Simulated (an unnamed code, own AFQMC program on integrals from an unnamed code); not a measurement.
# PH₃O₃ (singlet): AFQMC on the coupled-cluster ladder as a fragment species, def2-TZVP

Aim: compute PH₃O₃ (singlet) with auxiliary-field quantum Monte Carlo on the same integrals as coupled cluster, and set the energies side by side.

Program: unnamed code, Gaussian basis, and an in-house AFQMC program on its integrals; all values are calculated. Level of theory: def2-TZVP, frozen cores. These are calculated values, not measurements.

To be run: PBE (unrestricted); r2SCAN (unrestricted); CCSD(T) on RHF; PBE0 (unrestricted); B3LYP (unrestricted); CCSD(T) on RHF; wB97M-V (unrestricted); CCSD(T) on RHF; B2PLYP (unrestricted); Phaseless AFQMC, CISD trial on RHF; UHF.

### 1 What is computed

The geometry is a PBE0/def2-SVP stationary point (not a proven minimum).

7 atoms, charge 0, spin multiplicity 1.

Atoms are counted from 1 here; the program's logs count them from 0.

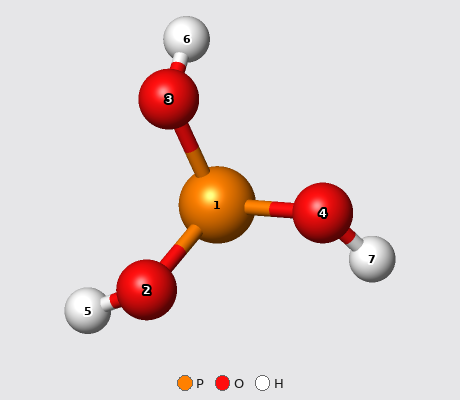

The geometry (phosphorus orange, oxygen red, hydrogen white); atoms are numbered from 1 in the order of the file.

### 2 PBE (unrestricted)

in.yaml reads:

```yaml
crystal:
  periodic: [false, false, false]
  atoms:
    - {symbol: P, position_ang: [-0.199236, 0.069850, 0.138275]}
    - {symbol: O, position_ang: [1.252372, -0.151549, 0.877209]}
    - {symbol: O, position_ang: [0.317823, 1.033811, -1.088939]}
    - {symbol: O, position_ang: [-0.246773, -1.347887, -0.692402]}
    - {symbol: H, position_ang: [1.351246, 0.468767, 1.609097]}
    - {symbol: H, position_ang: [-0.431875, 1.482130, -1.497832]}
    - {symbol: H, position_ang: [-0.774866, -1.996662, -0.212398]}
basis:
  gaussian: {orbitals: def2-TZVP}
magnetization: {spin_polarized: true, initial_magnetization: 0}
hamiltonian: {xc: {name: PBE}}
output: {orbitals: {seedname: orbitals}}
```

Launch:

```
dft run in.yaml --threads 2 --pin off --events-out ev --progress --plain --max-ram 16640MiB --backend cpu
```

The log of the run:

```text
Functional definition: PBE
  name "PBE"
  cite "Perdew, Burke & Ernzerhof, Phys. Rev. Lett. 77, 3865 (1996) doi:10.1103/PhysRevLett.77.3865"
  parent pbe
  parameter kappa = 0.804
  parameter beta = 0.06672455060314922
  exchange = pbe_x(kappa = kappa, mu = beta*pi^2/3)
  correlation = pbe_c(beta = beta)
855 factors; their error is unknown
mean field evaluation 1: about -15458.9381 eV, gradient 6.8e1 eV
mean field evaluation 2: about -15390.8280 eV, gradient 1.5e2 eV
mean field evaluation 4: about -15473.0420 eV, gradient 4.5e0 eV
mean field evaluation 8: about -15473.1311 eV, gradient 4.9e-2 eV
mean field evaluation 16: about -15473.1206 eV, gradient 3.5e-5 eV
mean field -15473.12061006 eV, -568.6266943620 hartree, gradient 3.5e-5 eV, S^2 0.000000; 0 other end points of the search recorded, 0 dependent functions left out
reference -15473.12064192 eV, -568.6266955327 hartree; 21, 21 occupied and 127, 127 virtual orbitals, 855 factors
Total energy: -15473.12064192 eV, -568.6266955327 hartree
```

Wall time 2.1 s (2 threads of AMD EPYC 7R13 (Zen 3), shared host); peak memory 6.2 GiB.

From the report: ⟨S²⟩ of the determinant 0.000 (pure singlet: 0.00).

### 3 r2SCAN (unrestricted)

in.yaml, as its differences from that of step 2:

```diff
@@ -13,3 +13,2 @@
 magnetization: {spin_polarized: true, initial_magnetization: 0}
-hamiltonian: {xc: {name: PBE}}
-output: {orbitals: {seedname: orbitals}}
+hamiltonian: {xc: {name: r2SCAN}}
```

The command is unchanged.

The log of the run:

```text
Functional definition: r2SCAN
  name "r2SCAN"
  cite "Furness, Kaplan, Ning, Perdew & Sun, J. Phys. Chem. Lett. 11, 8208 (2020) doi:10.1021/acs.jpclett.0c02405"
  cite "Furness, Kaplan, Ning, Perdew & Sun, J. Phys. Chem. Lett. 11, 9248 (2020) doi:10.1021/acs.jpclett.0c03077"
  parent r2scan
  parameter k0 = 0.174
  parameter k1 = 0.065
  parameter a1 = 4.9479
  exchange = r2scan_x(k0 = k0, k1 = k1, a1 = a1)
  correlation = r2scan_c
855 factors; their error is unknown
mean field evaluation 1: about -15468.1013 eV, gradient 6.3e1 eV
mean field evaluation 2: about -15427.4972 eV, gradient 1.2e2 eV
mean field evaluation 4: about -15480.0965 eV, gradient 3.0e0 eV
mean field evaluation 8: about -15480.1347 eV, gradient 3.9e-2 eV
mean field evaluation 16: about -15480.1243 eV, gradient 4.8e-5 eV
mean field -15480.12428442 eV, -568.8840746474 hartree, gradient 4.8e-5 eV, S^2 0.000000; 0 other end points of the search recorded, 0 dependent functions left out
reference -15480.12429375 eV, -568.8840749902 hartree; 21, 21 occupied and 127, 127 virtual orbitals, 855 factors
Total energy: -15480.12429375 eV, -568.8840749902 hartree
```

It took 4 s on 2 threads of AMD EPYC 7R13 (Zen 3), shared host; peak memory 6.2 GiB.

From the report: ⟨S²⟩ of the determinant 0.000 (pure singlet: 0.00).

### 4 CCSD(T) on RHF

in.yaml, as its differences from that of step 3:

```diff
@@ -12,3 +12,3 @@
   gaussian: {orbitals: def2-TZVP}
-magnetization: {spin_polarized: true, initial_magnetization: 0}
-hamiltonian: {xc: {name: r2SCAN}}
+magnetization: {spin_polarized: false}
+correlation: {method: ccsd_t, electrons: outside_noble_gas, hamiltonian_folder: ham}
```

Launch:

```
dft run in.yaml --threads 2 --pin off --events-out ev --progress --plain --max-ram 49920MiB --backend cuda --devices 0, --max-vram 37GiB
```

The log of the run (excerpt; [...] marks lines left out):

```text
Functional definition: HF
  name "HF"
  cite "Fock, Z. Phys. 61, 126 (1930) doi:10.1007/BF01340294"
  parent pbe
[...]
982 factors; integrals over basis functions are off by at most 1.3e-3 eV
[...]
mean field -15435.97501306 eV, -567.2616188503 hartree, gradient 3.0e-6 eV, S^2 0.000000; 0 other end points of the search recorded, 0 dependent functions left out
8 core orbitals not correlated: weight in the atoms' cores, before any rotation towards them, 1.000 or more for the frozen orbitals, at most 0.000 for the correlated occupied ones
reference -15435.97501306 eV, -567.2616188503 hartree; 13, 13 occupied and 127, 127 virtual orbitals, 982 factors
second order -23.38788474 eV of doubles, -0.00000000 eV of singles
cycle   1  -23.14180930 eV  change    2.5e-1 eV  update   1.1e-1
[...]
cycle   9  -23.79138551 eV  change   -1.4e-5 eV  update   2.3e-5
perturbative correction -0.88598059 eV, -0.0325591860 hartree
Total energy: -15460.65237916 eV, -568.1684953275 hartree
```

Run time: 7 s. Hardware: 1 × NVIDIA H100 80GB HBM3 with 2 threads of AMD EPYC 7R13 (Zen 3), shared host; peak host memory 6.2 GiB.

From the report: correlation -24.6774 eV; T1 0.014; largest double amplitude 0.03.

This run also writes the integrals to the folder ham.

### 5 PBE0 (unrestricted)

in.yaml, as its differences from that of step 4:

```diff
@@ -12,3 +12,4 @@
   gaussian: {orbitals: def2-TZVP}
-magnetization: {spin_polarized: false}
-correlation: {method: ccsd_t, electrons: outside_noble_gas, hamiltonian_folder: ham}
+magnetization: {spin_polarized: true, initial_magnetization: 0}
+hamiltonian: {xc: {name: PBE0}}
+output: {orbitals: {seedname: orbitals}}
```

Launch:

```
dft run in.yaml --threads 2 --pin off --events-out ev --progress --plain --max-ram 16640MiB --backend cpu
```

The log of the run:

```text
Functional definition: PBE0
  name "PBE0"
  cite "Adamo & Barone, J. Chem. Phys. 110, 6158 (1999) doi:10.1063/1.478522"
  cite "Perdew, Burke & Ernzerhof, Phys. Rev. Lett. 77, 3865 (1996) doi:10.1103/PhysRevLett.77.3865"
  parent pbe
  parameter a = 0.25
  parameter kappa = 0.804
  parameter beta = 0.06672455060314922
  exchange = (1 - a)*pbe_x(kappa = kappa, mu = beta*pi^2/3) + a*exact_x
  correlation = pbe_c(beta = beta)
867 factors; their error is unknown
mean field evaluation 1: about -15463.8214 eV, gradient 5.7e1 eV
mean field evaluation 2: about -15444.8403 eV, gradient 9.2e1 eV
mean field evaluation 4: about -15473.7065 eV, gradient 1.5e0 eV
mean field evaluation 8: about -15473.7349 eV, gradient 2.4e-2 eV
mean field -15473.73490882 eV, -568.6492694251 hartree, gradient 1.7e-5 eV, S^2 0.000000; 0 other end points of the search recorded, 0 dependent functions left out
reference -15473.73493174 eV, -568.6492702672 hartree; 21, 21 occupied and 127, 127 virtual orbitals, 867 factors
Total energy: -15473.73493174 eV, -568.6492702672 hartree
```

Wall time 2.5 s (2 threads of AMD EPYC 7R13 (Zen 3), shared host); peak memory 6.2 GiB.

From the report: ⟨S²⟩ of the determinant 0.000 (pure singlet: 0.00).

### 6 B3LYP (unrestricted)

in.yaml, as its differences from that of step 5:

```diff
@@ -13,3 +13,2 @@
 magnetization: {spin_polarized: true, initial_magnetization: 0}
-hamiltonian: {xc: {name: PBE0}}
-output: {orbitals: {seedname: orbitals}}
+hamiltonian: {xc: {name: B3LYP}}
```

Launched as before.

The log of the run:

```text
Functional definition: B3LYP
  name "B3LYP"
  cite "Stephens, Devlin, Chabalowski & Frisch, J. Phys. Chem. 98, 11623 (1994) doi:10.1021/j100096a001"
  cite "Becke, Phys. Rev. A 38, 3098 (1988) doi:10.1103/PhysRevA.38.3098"
  cite "Lee, Yang & Parr, Phys. Rev. B 37, 785 (1988) doi:10.1103/PhysRevB.37.785"
  cite "Vosko, Wilk & Nusair, Can. J. Phys. 58, 1200 (1980) doi:10.1139/p80-159"
  parameter a0 = 0.2
  parameter ax = 0.72
  parameter ac = 0.81
  exchange = (1 - a0 - ax)*slater_x + ax*b88_x + a0*exact_x
  correlation = (1 - ac)*vwn_rpa_c + ac*lyp_c
867 factors; their error is unknown
mean field evaluation 1: about -15472.2883 eV, gradient 6.3e1 eV
mean field evaluation 2: about -15441.8171 eV, gradient 1.1e2 eV
mean field evaluation 4: about -15484.2454 eV, gradient 2.0e0 eV
mean field evaluation 8: about -15484.2750 eV, gradient 2.9e-2 eV
mean field -15484.27499176 eV, -569.0366103285 hartree, gradient 3.6e-5 eV, S^2 0.000000; 0 other end points of the search recorded, 0 dependent functions left out
reference -15484.27520788 eV, -569.0366182709 hartree; 21, 21 occupied and 127, 127 virtual orbitals, 867 factors
Total energy: -15484.27520788 eV, -569.0366182709 hartree
```

Run time: 2.5 s. Hardware: 2 threads of AMD EPYC 7R13 (Zen 3), shared host; peak memory 6.2 GiB.

From the report: ⟨S²⟩ of the determinant 0.000 (pure singlet: 0.00).

### 7 CCSD(T) on RHF

in.yaml, as its differences from that of step 6:

```diff
@@ -11,4 +11,4 @@
 basis:
-  gaussian: {orbitals: def2-TZVP}
-magnetization: {spin_polarized: true, initial_magnetization: 0}
-hamiltonian: {xc: {name: B3LYP}}
+  gaussian: {orbitals: def2-TZVPP}
+magnetization: {spin_polarized: false}
+correlation: {method: ccsd_t, electrons: outside_noble_gas}
```

Launch:

```
dft run in.yaml --threads 2 --pin off --events-out ev --progress --plain --max-ram 49920MiB --backend cuda --devices 0, --max-vram 37GiB
```

The log of the run (excerpt; [...] marks lines left out):

```text
Functional definition: HF
  name "HF"
  cite "Fock, Z. Phys. 61, 126 (1930) doi:10.1007/BF01340294"
  parent pbe
[...]
1099 factors; integrals over basis functions are off by at most 7.8e-4 eV
[...]
mean field -15436.11994835 eV, -567.2669451240 hartree, gradient 1.8e-6 eV, S^2 0.000000; 0 other end points of the search recorded, 0 dependent functions left out
8 core orbitals not correlated: weight in the atoms' cores, before any rotation towards them, 1.000 or more for the frozen orbitals, at most 0.000 for the correlated occupied ones
reference -15436.11994835 eV, -567.2669451240 hartree; 13, 13 occupied and 156, 156 virtual orbitals, 1099 factors
second order -23.72494042 eV of doubles, -0.00000000 eV of singles
cycle   1  -23.43568917 eV  change    2.9e-1 eV  update   1.1e-1
[...]
cycle   9  -24.09164071 eV  change   -1.2e-5 eV  update   2.4e-5
perturbative correction -0.91656527 eV, -0.0336831523 hartree
Total energy: -15461.12815433 eV, -568.1859797425 hartree
```

Wall time 6 s (1 × NVIDIA H100 80GB HBM3 with 2 threads of AMD EPYC 7R13 (Zen 3), shared host); peak host memory 6.2 GiB.

From the report: correlation -25.0082 eV; T1 0.014; largest double amplitude 0.03.

(Continued in part 2 of 2.)
